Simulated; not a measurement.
# TiO2 (Pbcn): O_i (6-fold void), q = −1, part 2 of 2

One charge state (−1) of a self-interstitial in TiO2 (Pbcn), run in a cell of 96 host atoms with 1 O put in.

Plane-wave PAW DFT, r2SCAN and PBEsol; relaxation and single points of a defect supercell at fixed charge in a uniform background.

So far: The starting structure; Geometry, r2SCAN.

**3. Levels and charges at this geometry**

Level of this step: plane-wave PAW DFT, r2SCAN; single point of a charged defect supercell on the structure relaxed with r2SCAN; PAW set soft_1.

Defect states can disperse in a cell of this size, so the energy is taken again at a 2×2×2 shifted mesh, on the relaxed structure. This run also reports how far each state near the gap is spread, and the spin density at the nuclei.

The sampling is now a 2×2×2 shifted mesh.

qm1_M1.point/input.yaml reads:

```yaml
crystal:
  checkpoint: "../qm1_M1.relax.run"
  host: checkpoint
total_charge: -1
basis:
  ecutwfc: 500
  xc_grid: 2
hamiltonian:
  xc: r2scan
  pseudopotentials: { kind: paw, paw: { folder: soft_1 } }
kpoints:
  mp_grid: { grid: [2, 2, 2], shift: [0.5, 0.5, 0.5] }
magnetization:
  spin_polarized: true
  initial_magnetization: 1
  spin_locking: { lock_magnetization: hard }
scf:
  occupations: { method: fermi_dirac, width: 0.01 }
  max_iter: 60
output:
  forces: true
  eigenvalues: true
  charged_corrections:
    epsilon: [8.12, 6.56, 7.66]
    static_epsilon: [96.87, 32.6, 88.34]
    defect_position: [0.0, 0.308589, 0.375]
  eigenstates: { localisation: true }
  populations: true
  efg: {}
  band_densities: [{ bands: [v1, v1] }, { bands: [c1, c1] }]
  write_density: true
  write_potential: true
  volumetric_format: npy
checkpoint:
  read: "../qm1_M1.relax.run"
  write: "../qm1_M1.point.run"
  compress: false
  write_wavefunctions: false
  write_every: 100000
```

Started as:

```bash
dft run input.yaml --threads 32 --pin off --max-ram 56524MiB --backend cuda --events-out ev --progress --plain --runs-dir out --max-vram 78GiB
```

Numbers of over 12 decimals in the logs are rounded to 6 here.

The program printed:

```text
[...]
crystal.checkpoint: the structure is that of <dir>, a `relax` run, at its step 21: its result, under r2scan at a charge of -1 e; 97 atoms read, 0 with a starting moment; crystal.structure_sha256 for this input is
[...]
Crystal: 97 atoms, lattice volume = 981.528 Å³
Basis set: ecut = 500 eV, 24899 PW (Γ), exchange–correlation on 144×162×144 points (8 copies of the dense FFT grid, shifted against one another)
Bands: 485, of which v1, the nominal top of the filled ones, is band 388 counted from 1 (387 counted from 0)
Symmetry: 1 space group operations
[...]
k-points: 4 of 8 (time reversal used)
[...]
Stability of the state it starts from, as read at its close in the collinear treatment: not read, because the mixer in use, unlike msr1, does not test its closes by its own steps (another_mixer); its run was given moments
Starting moments: Σ|m| = 1 μB on 97 of 97 sites; this step starts from the density that it was given
[...]
iter 1 solved again at ethr=9.47e-8 eV; its pass at ethr=3.10e-3 eV (dr2=7.34e-4 eV) is discarded
SCF iter   1: F=—  HF=-117234.131984 eV  |F-HF|=—  |Δ(HF+E_count)|=         —  Δρ=7.06e-5 (↑6.60e-5 ↓7.06e-5)  dr2=1.14e-4  dr2_τ=1.34e-6  dr2_m=1.59e-6  M=1.000 μB ∫|m|=1.193 μB  β_m=1.20  ethr=9.47e-8  ⟨swp⟩=4.0  Hψ=25117  notcnv=0
[...]
SCF 1 converged in 7 iterations: F = -117234.138789 eV  dr2 = 2.07e-8
[...]
SCF converged after 7 iterations
[...]
--- Löwdin populations: 97 sites ---
  site symbol       q [e]    m [muB]
     0     Ti     10.5164    -0.0065
     1     Ti     10.5271    -0.0114
  [... 1 atom left out ...]
     3     Ti     10.5313    -0.0212
  [... 1 atom left out ...]
     5      O      6.7238     0.0050
  [... 1 atom left out ...]
     7      O      6.6636     0.0633
  [... 3 atoms left out ...]
    11      O      6.6999     0.0001
  [... 36 atoms left out ...]
    48     Ti     10.5292    -0.0090
  [... 5 atoms left out ...]
    54      O      6.6883     0.0173
  [... 9 atoms left out ...]
    64      O      6.7128    -0.0008
  [... 31 atoms left out ...]
    96      O      6.5186     0.5355
  spilling = 0.003257 (of n_electrons = 775.000000)
--- Band densities, each state counted as filled ---
  window                                       electrons  max residual (eV)  cut levels
  bands: [v1, v1]                    1.000000 + 1.000000             4.6e-5           0
  bands: [c1, c1]                    1.000000 + 1.000000             4.9e-5           0
```

Run time: 11 s. Hardware: 1 × NVIDIA GB200 with 32 threads of Arm Neoverse V2, shared host; peak memory 3.6 GiB; 2.9 min of CPU time.

Under r2SCAN at a 2×2×2 shifted mesh the largest force component on this structure is 0.02 eV/Å.

States next to the filling edge at the first k-point, on the run's own zero (eigenstates.tsv). The participation number counts the atoms that a state is spread over, of 97; bands count from 0.

| spin | band | energy (eV) | occupation | participation | largest share on | share |
| --- | --- | --- | --- | --- | --- | --- |
| down | 381 | 8.482 | 1.00 | 48.1 | O33 | 0.06 |
| down | 382 | 8.507 | 1.00 | 44.8 | O54 | 0.06 |
| down | 383 | 8.534 | 1.00 | 40.0 | O60 | 0.08 |
| down | 384 | 8.555 | 1.00 | 45.7 | O55 | 0.06 |
| down | 385 | 8.697 | 1.00 | 19.5 | O55 | 0.18 |
| down | 386 | 8.944 | 1.00 | 9.5 | O8 | 0.25 |
| down | 387 | 11.175 | 0.00 | 6.5 | O97 | 0.30 |
| down | 388 | 11.783 | 0.00 | 23.6 | Ti49 | 0.13 |
| down | 389 | 11.835 | 0.00 | 34.8 | Ti64 | 0.06 |
| down | 390 | 11.848 | 0.00 | 34.0 | Ti88 | 0.06 |
| down | 391 | 11.870 | 0.00 | 36.5 | Ti37 | 0.06 |
| up | 382 | 8.485 | 1.00 | 48.9 | O60 | 0.06 |
| up | 383 | 8.493 | 1.00 | 50.8 | O81 | 0.05 |
| up | 384 | 8.516 | 1.00 | 36.1 | O54 | 0.07 |
| up | 385 | 8.613 | 1.00 | 39.9 | O55 | 0.08 |
| up | 386 | 8.758 | 1.00 | 15.6 | O55 | 0.14 |
| up | 387 | 9.542 | 1.00 | 5.1 | O97 | 0.31 |
| up | 388 | 11.769 | 0.00 | 20.0 | Ti49 | 0.15 |
| up | 389 | 11.832 | 0.00 | 35.1 | Ti86 | 0.05 |
| up | 390 | 11.844 | 0.00 | 35.8 | Ti88 | 0.06 |
| up | 391 | 11.866 | 0.00 | 36.8 | Ti14 | 0.06 |
| up | 392 | 11.876 | 0.00 | 37.8 | Ti64 | 0.05 |

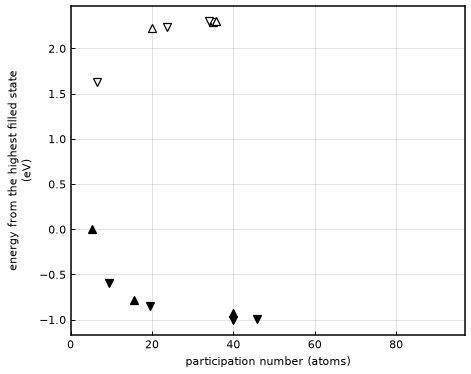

States next to the filling edge at the first k-point: energy against spread. Filled marks are occupied, open marks empty; triangles up and down are the spins.

Under r2SCAN at the first k-point of a 2×2×2 shifted mesh, the highest filled state is spin up, spread over 5 of 97 atoms, and the lowest empty one, 1.63 eV above it, is spin down, spread over 7 of 97 atoms.

The largest moments in the atoms' spheres: O97 0.47, O57 0.35, O8 0.06, O58 0.03, O55 0.02, Ti4 -0.01 μB.

Contact couplings A = (2/3) μ0 ge μB gN μN ρs / (2S h), for each element's most abundant magnetic isotope:

| atom | isotope | distance from the centre (Å) | contact spin density (e/Å³) | A (MHz) |
| --- | --- | --- | --- | --- |
| O97 | 17O | 0.98 | 0.696 | -62.5 |
| O57 | 17O | 2.56 | 0.549 | -49.3 |
| O8 | 17O | 2.32 | 0.136 | -12.2 |
| O58 | 17O | 4.88 | 0.120 | -10.8 |
| Ti4 | 47Ti | 2.32 | -0.137 | 5.1 |
| Ti49 | 47Ti | 2.14 | -0.126 | 4.7 |
| O60 | 17O | 3.75 | 0.0338 | -3.0 |
| O55 | 17O | 2.23 | 0.0242 | -2.2 |
| O79 | 17O | 4.27 | 0.0232 | -2.1 |
| O5 | 17O | 4.76 | 0.0224 | -2.0 |

**4. Levels and charges at this geometry, PBEsol**

PBEsol on the same structure is run to see how far the result rests on the functional, though not on the errors that semilocal functionals share; the sampling changes too, to one point at (¼, ¼, ¼), so differences hold both changes. This run also reports how far each state near the gap is spread, and the spin density at the nuclei.

The sampling is now one point at (¼, ¼, ¼).

qm1_M1.pbesol/input.yaml reads:

```yaml
crystal:
  checkpoint: "../qm1_M1.relax.run"
  host: checkpoint
total_charge: -1
basis:
  ecutwfc: 420
  xc_grid: 2
hamiltonian:
  xc: pbesol
  pseudopotentials: { kind: paw, paw: { folder: soft_1 }, xc_functional: pbe }
kpoints:
  mp_grid: { grid: [1, 1, 1], shift: [0.25, 0.25, 0.25] }
magnetization:
  spin_polarized: true
  initial_magnetization: 1
  spin_locking: { lock_magnetization: hard }
scf:
  occupations: { method: fermi_dirac, width: 0.01 }
  max_iter: 60
output:
  forces: true
  eigenvalues: true
  charged_corrections:
    epsilon: [8.12, 6.56, 7.66]
    static_epsilon: [96.87, 32.6, 88.34]
    defect_position: [0.0, 0.308589, 0.375]
  eigenstates: { localisation: true }
  populations: true
  efg: {}
checkpoint:
  write: "../qm1_M1.pbesol.run"
  compress: false
  write_wavefunctions: false
  write_every: 100000
```

The program printed:

```text
[...]
Crystal: 97 atoms, lattice volume = 981.528 Å³
Basis set: ecut = 420 eV, 19195 PW (Γ), exchange–correlation on 128×150×144 points (8 copies of the dense FFT grid, shifted against one another)
Bands: 485, of which v1, the nominal top of the filled ones, is band 388 counted from 1 (387 counted from 0)
Symmetry: 1 space group operations
[...]
k-points: 1
[...]
Starting moments: Σ|m| = 1 μB on 2 of 97 sites
[...]
SCF iter   1: F=—  HF=-115741.076653 eV  |F-HF|=—  |Δ(HF+E_count)|=         —  Δρ=2.85e-2 (↑2.80e-2 ↓2.85e-2)  dr2=2.87e1  dr2_m=1.11e-1  M=1.000 μB ∫|m|=1.084 μB  β_m=0.30  ethr=3.10e-3  ⟨swp⟩=4.0  Hψ=2950  notcnv=0  defer=6
[...]
SCF iter   6: F=—  HF=-115739.662913 eV  |F-HF|=—  |Δ(HF+E_count)|=   1.95e-2  Δρ=7.44e-4 (↑6.57e-4 ↓7.44e-4)  dr2=1.83e-2  dr2_m=1.33e-4  M=1.000 μB ∫|m|=1.114 μB  β_m=0.68  ethr=9.82e-6  ⟨swp⟩=4.5  Hψ=1379  notcnv=0  defer=169
[...]
SCF 1 converged in 14 iterations: F = -115739.670241 eV  dr2 = 2.84e-8
[...]
SCF converged after 14 iterations
[...]
--- Löwdin populations: 97 sites ---
  site symbol       q [e]    m [muB]
     0     Ti     10.6330    -0.0040
     1     Ti     10.6437    -0.0045
  [... 1 atom left out ...]
     3     Ti     10.6484    -0.0104
  [... 1 atom left out ...]
     5      O      6.6640     0.0049
  [... 1 atom left out ...]
     7      O      6.6033     0.0707
  [... 3 atoms left out ...]
    11      O      6.6415     0.0003
  [... 36 atoms left out ...]
    48     Ti     10.6460     0.0033
  [... 5 atoms left out ...]
    54      O      6.6305     0.0190
  [... 9 atoms left out ...]
    64      O      6.6538    -0.0007
  [... 31 atoms left out ...]
    96      O      6.4814     0.4834
  spilling = 0.003326 (of n_electrons = 775.000000)
```

It took 7.3 s on 1 × NVIDIA GB200 with 32 threads; peak memory 2.1 GiB; 69 s of CPU time.

Reading the cycles: dr2 is the Hartree energy of the density residual (eV), the measure of convergence; HF is the Harris–Foulkes estimate of the energy, which meets the free energy F at convergence.

Under PBEsol at one point at (¼, ¼, ¼) the largest force component on this structure is 0.12 eV/Å, so it isn't at rest in these settings.

Under PBEsol at one point at (¼, ¼, ¼), the highest filled state is spin up, spread over 5 of 97 atoms, and the lowest empty one, 0.95 eV above it, is spin down, spread over 6 of 97 atoms.

The largest moments in the atoms' spheres: O97 0.42, O57 0.32, O8 0.06, O58 0.03, O55 0.02, O60 0.01 μB.

Isotropic hyperfine couplings from the contact spin densities (Fermi contact term with core polarisation, no dipolar part), the largest:

| atom | isotope | distance from the centre (Å) | contact spin density (e/Å³) | A (MHz) |
| --- | --- | --- | --- | --- |
| O97 | 17O | 0.98 | 0.292 | -26.2 |
| O57 | 17O | 2.56 | 0.234 | -21.0 |
| O58 | 17O | 4.88 | 0.103 | -9.3 |
| O8 | 17O | 2.32 | 0.0830 | -7.5 |
| Ti4 | 47Ti | 2.32 | -0.108 | 4.0 |

From the caveats of place-levels on the r2SCAN run of this state at a 2×2×2 shifted mesh, each cut to its opening words:

- charge −1 (1 μB): the far atoms show a dipole or second moment of the defect's charge, for which the correction takes or leaves out 0.173 eV: further moments aren't read, and [...]
- charge −1 (1 μB): its displacements don't fall off away from the defect: farther atoms stand 0.035 Å off the host's places
- charge −1 (1 μB): flagged: stability check not made

**5. Summary of results**

```yaml
charge: −1
total_moment: 1.00 μB, locked in the input
energy_gained_in_the_first_finished_relaxation_of_this_state_as_set_up: 6.24 eV, from the start as set up
largest_displacement_from_the_places_given_at_the_start_r2scan: 0.98 Å
neighbours_of_o97_r2scan: O 1.89, Ti 2.00, Ti 2.07, Ti 2.13, O 2.21, O 2.28 Å
highest_filled_state_at_the_first_k_point_r2scan_2x2x2_shifted_mesh: spin up, spread over 5 of 97 atoms
lowest_empty_state_at_the_first_k_point_r2scan_2x2x2_shifted_mesh: 1.63 eV above it, spin down, spread over 7 of 97 atoms
largest_moment_in_an_atom_s_sphere_r2scan_2x2x2_shifted_mesh: 0.47 μB on O97
largest_contact_hyperfine_coupling_r2scan_2x2x2_shifted_mesh: -62 MHz (17O, O97)
highest_filled_state_at_the_first_k_point_pbesol_one_point_at: spin up, spread over 5 of 97 atoms
lowest_empty_state_at_the_first_k_point_pbesol_one_point_at: 0.95 eV above it, spin down, spread over 6 of 97 atoms
largest_moment_in_an_atom_s_sphere_pbesol_one_point_at: 0.42 μB on O97
largest_contact_hyperfine_coupling_pbesol_one_point_at: -26 MHz (17O, O97)
```

**Reading.** At charge −1 the cell relaxes by 6.24 eV from its start (a figure that depends in part on that start) in its first finished relaxation; after the last one (r2SCAN) atoms stand up to 0.98 Å from the places given at the start; at the first k-point (r2SCAN, 2×2×2 shifted mesh) the highest filled state is spread over 5 of 97 atoms and the lowest empty one lies 1.63 eV above it. place-levels (r2SCAN) holds charge −1 at 1 μB, and puts (0/−1) at 2.60 eV (no change of the lowest state) and (−1/−2) at 1.56 eV (no change of the lowest state) above the valence top, with a gap of 3.05 eV. The energy fell by 6.245 eV from the randomly displaced start; against the sites as typed, O97 ends farthest off, by 0.98 Å, once the mean shift is taken out. O97 ends 0.98 Å from where it was put, so the defect's name tells the start alone. Against a neutral run at the same places, place-levels reads the difference in charge as narrow (1.29 Å where it is widest against the cell, wide from 1.57 Å); the carrier so read can be that of either run. What this leaves open (r2SCAN results): r2SCAN makes the gap too small and tends to spread out bound carriers.

[Logs are printed without paths, hosts, clocks, repeated set-up lines and the standing remarks that a program may print on its own settings, such as how far it seeks lower states.]

[Hosts, paths, dates, database ids (printed as entryN), source tags and the programs' standing remarks are cut or masked in the printed files.]

[A defect's name tells the site on which it was built; relaxed atoms can leave that site.]

[For some hosts the program warned that the k-mesh of the response run may be too coarse for force constants and the static dielectric constant; such warnings are not shown here.]
